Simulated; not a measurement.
# Electron bands of WSe₂

A single layer of WSe₂ with a hexagonal cell, 3.3 Å from its lowest to its highest nuclei, with a = 3.270 Å in the plane. The plot shows bands calculated with the PBEsol functional (a plane-wave cutoff of 1170 eV and 9 × 9 × 1 k-points). Zero is the top of the valence band.

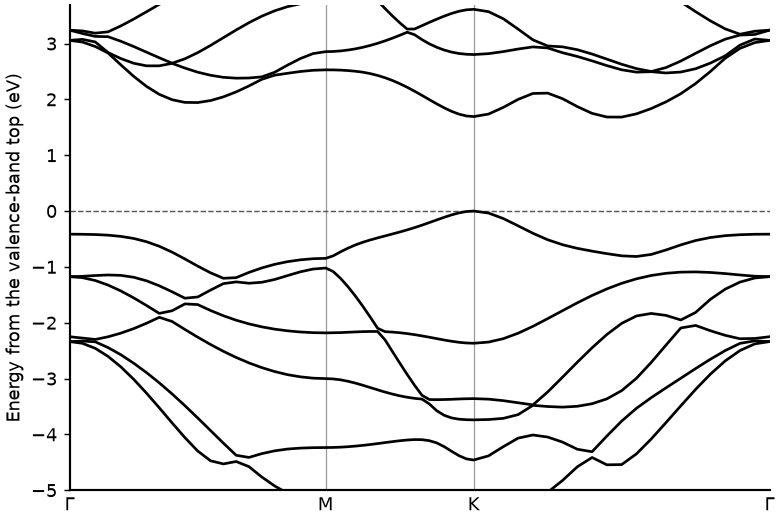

On the lines shown, the highest filled state is at K, the lowest empty one between Γ and K (about 50 % of the way from Γ). The gap is 1.68 eV, only 9 meV less than the smallest vertical one. Another minimum, at K, lies only 9 meV higher. PBEsol as a rule gives too small a gap, so the measured one is probably larger. Spin–orbit coupling is left out.

```
point  highest filled (eV)  lowest empty (eV)  difference (eV)
    Γ                −0.41               3.06             3.47
    M                −0.85               2.53             3.38
    K                 0.00               1.69             1.69
```

Cost of the run (SCF, optical response and bands, PBEsol, WSe2, 3 atoms, k-mesh 9×9×1, cutoff 1170.1 eV, dense mesh 21×21×1): 13 min of wall time on 4 threads of Intel Xeon at 2.50GHz (Skylake/Cascade Lake), shared host.
